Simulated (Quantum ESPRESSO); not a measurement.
## Workfunction calculation, with input and output: MoSe₂ (part 1 of 2)

- system: MoSe₂ (slab, 12 atoms in the cell)
- method: Kohn-Sham DFT of a periodic cell, PBEsol, GBRV 1.5 PBEsol, no spin polarisation (Quantum ESPRESSO 7.5)

The structure derives from an entry of the Crystallography Open Database.

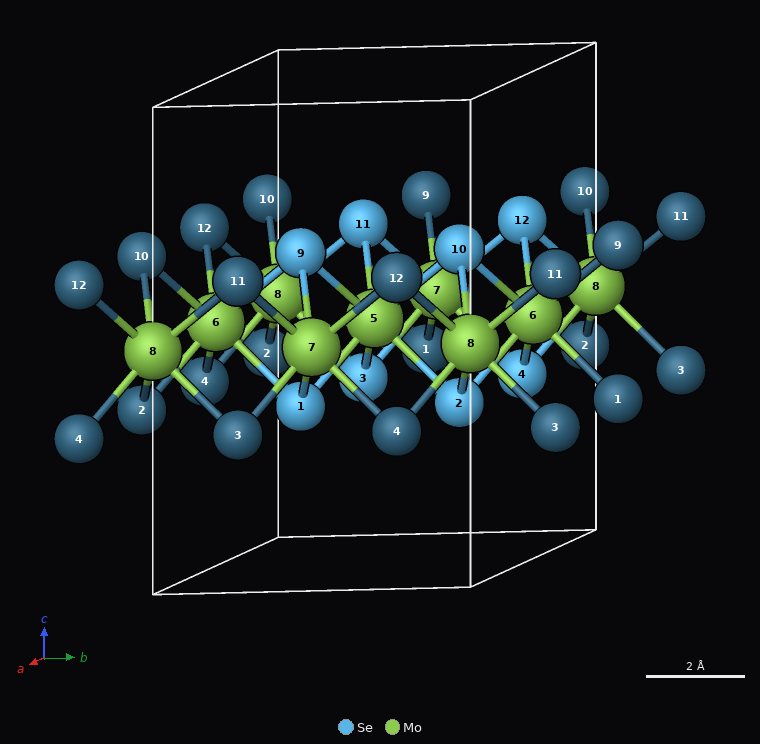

The structure as given in the input (ball-and-stick view of the cell of the calculation, with the vacuum cut short, seen slightly off an axis; neighbours outside the cell are drawn fainter; atoms are numbered from 1 in the order of the input). An atom can appear more than once, as a periodic image. Near neighbours in the periodic cell (some may lie outside the picture): Se has 3 Mo at 2.49 Å; Mo has 6 Se at 2.49 Å.

### Input file
```
&CONTROL
  calculation = 'scf'
  prefix = 'pwscf'
  outdir = './tmp'
  pseudo_dir = './pseudo'
  tprnfor = .true.
  disk_io = 'low'
  tefield = .true.
  dipfield = .true.
/
&SYSTEM
  ibrav = 0
  celldm(1) = 8
  nat = 12
  ntyp = 2
  ecutwfc = 40
  ecutrho = 200
  nbnd = 67
  occupations = 'smearing'
  smearing = 'mv'
  degauss = 0.00734986
  edir = 3
  emaxpos = 0.9293
  eopreg = 0.0471
  eamp = 0
/
&ELECTRONS
  conv_thr = 1.2d-08
  electron_maxstep = 150
  mixing_beta = 0.3
  mixing_mode = 'local-TF'
  tqr = .true.
/
ATOMIC_SPECIES
Se    78.9710 se_pbesol_v1.uspp.F.UPF
Mo    95.9500 mo_pbesol_v1.uspp.F.UPF
CELL_PARAMETERS alat
  1.5552454946909  -0.0000000000000   0.0000000000000
 -0.7776227473455   1.3468821075246   0.0000000000000
  0.0000000000000   0.0000000000000   5.0138062359064
ATOMIC_POSITIONS crystal
Se     0.6666666700    0.3333333000    0.3769045000
Se     0.6666666400    0.8333332500    0.3769045000
Se     0.1666666500    0.3333333000    0.3769045000
Se     0.1666666200    0.8333332500    0.3769045000
Mo     0.4999999800    0.4999999500    0.4530392100
Mo     0.5000000200    0.0000000000    0.4530392100
Mo    -0.0000000300    0.4999999500    0.4530392100
Mo     0.0000000000    0.0000000000    0.4530392100
Se     0.6666666700    0.3333333000    0.5288693800
Se     0.6666666400    0.8333332500    0.5288693800
Se     0.1666666500    0.3333333000    0.5288693800
Se     0.1666666200    0.8333332500    0.5288693800
K_POINTS automatic
2 2 1 0 0 0
```

### File pp_density.in
```
&INPUTPP
  prefix = 'pwscf'
  outdir = './tmp'
  filplot = 'density.dat'
  plot_num = 0
/
&PLOT
  nfile = 1
  filepp(1) = 'density.dat'
  iflag = 3
  output_format = 6
  fileout = 'density.cube'
/
```

### File pp_potential.in
```
&INPUTPP
  prefix = 'pwscf'
  outdir = './tmp'
  filplot = 'potential.dat'
  plot_num = 11
/
&PLOT
  nfile = 1
  filepp(1) = 'potential.dat'
  iflag = 3
  output_format = 6
  fileout = 'potential.cube'
/
```

Command:
```bash
OMP_NUM_THREADS=1 mpirun -n 4 pw.x -in pw.in > pw.out
OMP_NUM_THREADS=1 mpirun -n 1 pp.x -in pp_density.in > pp_density.out
OMP_NUM_THREADS=1 mpirun -n 1 pp.x -in pp_potential.in > pp_potential.out
```

### Output
```
This program is part of the open-source Quantum ESPRESSO suite
     for quantum simulation of materials; please cite
         "P. Giannozzi et al., J. Phys.:Condens. Matter 21 395502 (2009);
         "P. Giannozzi et al., J. Phys.:Condens. Matter 29 465901 (2017);
         "P. Giannozzi et al., J. Chem. Phys. 152 154105 (2020);
          URL
     in publications or presentations arising from this work. More details at

     Presently no symmetry can be used with electric field

     Found identity + ( -0.0000  0.5000  0.0000) symmetry
     This is a supercell, fractional translations are disabled

     Subspace diagonalization in iterative solution of the eigenvalue problem:
     a serial algorithm will be used

     --------------------
     sticks:   dense  smooth     PW     G-vecs:    dense   smooth      PW
     Min         529     427    124                64175    45905    7240
     Max         535     428    125                64178    45912    7255
     Sum        2125    1711    499               256705   183635   29001

     Using Slab Decomposition

     bravais-lattice index     =            0
     lattice parameter (alat)  =       8.0000  a.u.
     unit-cell volume          =    5377.3220 (a.u.)^3
     number of atoms/cell      =           12
     number of atomic types    =            2
     number of electrons       =       104.00
     number of Kohn-Sham states=           67
     kinetic-energy cutoff     =      40.0000  Ry
     charge density cutoff     =     200.0000  Ry
     scf convergence threshold =      1.2E-08
     mixing beta               =       0.3000
     number of iterations used =            8  local-TF  mixing
     Exchange-correlation= SLA  PW   PSX  PSC
                           (   1   4  10   8   0   0   0)

     celldm(1)=   8.000000  celldm(2)=   0.000000  celldm(3)=   0.000000
     celldm(4)=   0.000000  celldm(5)=   0.000000  celldm(6)=   0.000000

     crystal axes: (cart. coord. in units of alat)
               a(1) = (   1.555245  -0.000000   0.000000 )
               a(2) = (  -0.777623   1.346882   0.000000 )
               a(3) = (   0.000000   0.000000   5.013806 )

     reciprocal axes: (cart. coord. in units 2 pi/alat)
               b(1) = (  0.642985  0.371228 -0.000000 )
               b(2) = (  0.000000  0.742455 -0.000000 )
               b(3) = ( -0.000000 -0.000000  0.199449 )

     PseudoPot. # 1 for Se read from file:
     se_pbesol_v1.uspp.F.UPF
     Pseudo is Ultrasoft + core correction, Zval =  6.0
     Generated by new atomic code, or converted to UPF format
     Using radial grid of  877 points,  6 beta functions with:
                l(1) =   0
                l(2) =   0
                l(3) =   1
                l(4) =   1
                l(5) =   2
                l(6) =   2
     Q(r) pseudized with  8 coefficients,  rinner =    1.300   1.300   1.300
                                                       1.300   1.300

     PseudoPot. # 2 for Mo read from file:
     mo_pbesol_v1.uspp.F.UPF
     Pseudo is Ultrasoft + core correction, Zval = 14.0
     Generated by new atomic code, or converted to UPF format
     Using radial grid of  889 points,  6 beta functions with:
                l(1) =   0
                l(2) =   0
                l(3) =   1
                l(4) =   1
                l(5) =   2
                l(6) =   2
     Q(r) pseudized with  6 coefficients,  rinner =    1.000   1.000   1.000
                                                       1.000   1.000

     atomic species   valence    mass     pseudopotential
     Se                6.00    78.97100     Se( 1.00)
     Mo               14.00    95.95000     Mo( 1.00)

     No symmetry found

   Cartesian axes

     site n.     atom                  positions (alat units)
         1        Se     tau(   1) = (   0.7776228   0.4489607   1.8897261  )
         2        Se     tau(   2) = (   0.3888114   1.1224016   1.8897261  )
         3        Se     tau(   3) = (  -0.0000000   0.4489607   1.8897261  )
         4        Se     tau(   4) = (  -0.3888114   1.1224016   1.8897261  )
         5        Mo     tau(   5) = (   0.3888114   0.6734410   2.2714508  )
         6        Mo     tau(   6) = (   0.7776228   0.0000000   2.2714508  )
         7        Mo     tau(   7) = (  -0.3888114   0.6734410   2.2714508  )
         8        Mo     tau(   8) = (   0.0000000   0.0000000   2.2714508  )
         9        Se     tau(   9) = (   0.7776228   0.4489607   2.6516486  )
        10        Se     tau(  10) = (   0.3888114   1.1224016   2.6516486  )
        11        Se     tau(  11) = (  -0.0000000   0.4489607   2.6516486  )
        12        Se     tau(  12) = (  -0.3888114   1.1224016   2.6516486  )

     number of k points=     4  Marzari-Vanderbilt smearing, width (Ry)=  0.0073
                       cart. coord. in units 2pi/alat
        k(    1) = (   0.0000000   0.0000000   0.0000000), wk =   0.5000000
        k(    2) = (   0.0000000  -0.3712277   0.0000000), wk =   0.5000000
        k(    3) = (  -0.3214927  -0.1856139   0.0000000), wk =   0.5000000
        k(    4) = (  -0.3214927  -0.5568416   0.0000000), wk =   0.5000000

     Dense  grid:   256705 G-vectors     FFT dimensions: (  60,  60, 192)

     Smooth grid:   183635 G-vectors     FFT dimensions: (  54,  54, 162)
     Real space treatment of Q(r)

     Initializing real-space augmentation for DENSE grid
     Message from routine real_space_q:
     integrated real space q too different from target q
     Largest difference:   0.000475 for atom type # 2

     Initial potential from superposition of free atoms

     starting charge     103.9956, renormalised to     104.0000

     negative rho (up, down):  1.193E-02 0.000E+00

     Adding external electric field

     Computed dipole along edir(3) :
        Dipole                0.0000 Ry au,          0.0000 Debye
        Dipole field          0.0000 Ry au,

        Potential amp.       -0.0000 Ry
        Total length         38.2212 bohr

     Starting wfcs are   84 randomized atomic wfcs

     Self-consistent Calculation

     iteration #  1     ecut=    40.00 Ry     beta= 0.30
     Davidson diagonalization with overlap
     ethr =  1.00E-02,  avg # of iterations =  2.0

     Threshold (ethr) on eigenvalues was too large:
     Diagonalizing with lowered threshold

     Davidson diagonalization with overlap
     ethr =  7.21E-04,  avg # of iterations =  1.0

     negative rho (up, down):  7.460E-03 0.000E+00

     Adding external electric field

     Computed dipole along edir(3) :
        Dipole               -0.0002 Ry au,         -0.0005 Debye
        Dipole field         -0.0000 Ry au,

        Potential amp.        0.0000 Ry
        Total length         38.2212 bohr

     total energy              =    -904.51405319 Ry
     estimated scf accuracy    <       0.80571323 Ry

     iteration #  2     ecut=    40.00 Ry     beta= 0.30
     Davidson diagonalization with overlap
     ethr =  7.75E-04,  avg # of iterations =  1.0

     negative rho (up, down):  2.190E-03 0.000E+00

     Adding external electric field

     Computed dipole along edir(3) :
        Dipole               -0.0010 Ry au,         -0.0026 Debye
        Dipole field         -0.0000 Ry au,

        Potential amp.        0.0002 Ry
        Total length         38.2212 bohr

     total energy              =    -904.38221755 Ry
     estimated scf accuracy    <       0.49691386 Ry

     iteration #  3     ecut=    40.00 Ry     beta= 0.30
     Davidson diagonalization with overlap
     ethr =  4.78E-04,  avg # of iterations =  2.0

     negative rho (up, down):  1.449E-03 0.000E+00

     Adding external electric field

     Computed dipole along edir(3) :
        Dipole               -0.0013 Ry au,         -0.0034 Debye
        Dipole field         -0.0000 Ry au,

        Potential amp.        0.0002 Ry
        Total length         38.2212 bohr

     total energy              =    -904.42413879 Ry
     estimated scf accuracy    <       0.05720222 Ry

     iteration #  4     ecut=    40.00 Ry     beta= 0.30
     Davidson diagonalization with overlap
     ethr =  5.50E-05,  avg # of iterations =  2.0

     negative rho (up, down):  8.851E-04 0.000E+00

     Adding external electric field

     Computed dipole along edir(3) :
        Dipole               -0.0019 Ry au,         -0.0048 Debye
        Dipole field         -0.0000 Ry au,

        Potential amp.        0.0003 Ry
        Total length         38.2212 bohr

     total energy              =    -904.42106872 Ry
     estimated scf accuracy    <       0.04897130 Ry

     iteration #  5     ecut=    40.00 Ry     beta= 0.30
     Davidson diagonalization with overlap
     ethr =  4.71E-05,  avg # of iterations =  2.0

     negative rho (up, down):  5.155E-04 0.000E+00

     Adding external electric field

     Computed dipole along edir(3) :
        Dipole               -0.0030 Ry au,         -0.0076 Debye
        Dipole field         -0.0000 Ry au,

        Potential amp.        0.0005 Ry
        Total length         38.2212 bohr

     total energy              =    -904.41969213 Ry
     estimated scf accuracy    <       0.01687172 Ry

     iteration #  6     ecut=    40.00 Ry     beta= 0.30
     Davidson diagonalization with overlap
     ethr =  1.62E-05,  avg # of iterations =  4.5

     negative rho (up, down):  5.956E-04 0.000E+00

     Adding external electric field

     Computed dipole along edir(3) :
        Dipole               -0.0030 Ry au,         -0.0076 Debye
        Dipole field         -0.0000 Ry au,

        Potential amp.        0.0005 Ry
        Total length         38.2212 bohr

     total energy              =    -904.41816549 Ry
     estimated scf accuracy    <       0.02114994 Ry

     iteration #  7     ecut=    40.00 Ry     beta= 0.30
     Davidson diagonalization with overlap
     ethr =  1.62E-05,  avg # of iterations =  2.0

     negative rho (up, down):  8.988E-03 0.000E+00

     Adding external electric field

     Computed dipole along edir(3) :
        Dipole                0.0001 Ry au,          0.0003 Debye
        Dipole field          0.0000 Ry au,

        Potential amp.       -0.0000 Ry
        Total length         38.2212 bohr

     total energy              =    -904.41854214 Ry
     estimated scf accuracy    <       0.00438978 Ry

     iteration #  8     ecut=    40.00 Ry     beta= 0.30
     Davidson diagonalization with overlap
     ethr =  4.22E-06,  avg # of iterations =  3.8

     negative rho (up, down):  2.235E-02 0.000E+00

     Adding external electric field

     Computed dipole along edir(3) :
        Dipole                0.0003 Ry au,          0.0008 Debye
        Dipole field          0.0000 Ry au,

        Potential amp.       -0.0001 Ry
        Total length         38.2212 bohr

     total energy              =    -904.41813796 Ry
     estimated scf accuracy    <       0.01393428 Ry

     iteration #  9     ecut=    40.00 Ry     beta= 0.30
     Davidson diagonalization with overlap
     ethr =  4.22E-06,  avg # of iterations =  2.8

     negative rho (up, down):  1.744E-02 0.000E+00

     Adding external electric field

     Computed dipole along edir(3) :
        Dipole               -0.0028 Ry au,         -0.0072 Debye
        Dipole field         -0.0000 Ry au,

        Potential amp.        0.0005 Ry
        Total length         38.2212 bohr

     total energy              =    -904.41978511 Ry
     estimated scf accuracy    <       0.00129712 Ry

     iteration # 10     ecut=    40.00 Ry     beta= 0.30
     Davidson diagonalization with overlap
     ethr =  1.25E-06,  avg # of iterations =  4.0

     negative rho (up, down):  2.180E-02 0.000E+00

     Adding external electric field

     Computed dipole along edir(3) :
        Dipole               -0.0045 Ry au,         -0.0113 Debye
        Dipole field         -0.0000 Ry au,

        Potential amp.        0.0008 Ry
        Total length         38.2212 bohr

     total energy              =    -904.42000814 Ry
     estimated scf accuracy    <       0.00196931 Ry

     iteration # 11     ecut=    40.00 Ry     beta= 0.30
     Davidson diagonalization with overlap
     ethr =  1.25E-06,  avg # of iterations =  2.0

     negative rho (up, down):  1.515E-02 0.000E+00

     Adding external electric field

     Computed dipole along edir(3) :
        Dipole               -0.0044 Ry au,         -0.0111 Debye
        Dipole field         -0.0000 Ry au,

        Potential amp.        0.0008 Ry
        Total length         38.2212 bohr

     total energy              =    -904.41980078 Ry
     estimated scf accuracy    <       0.00106256 Ry

     iteration # 12     ecut=    40.00 Ry     beta= 0.30
     Davidson diagonalization with overlap
     ethr =  1.02E-06,  avg # of iterations =  2.0
```

Time and hardware: the Quantum ESPRESSO run behind this took 1.8 min (wall time) on 4 MPI ranks of Arm Neoverse V1. The host was shared with other jobs.
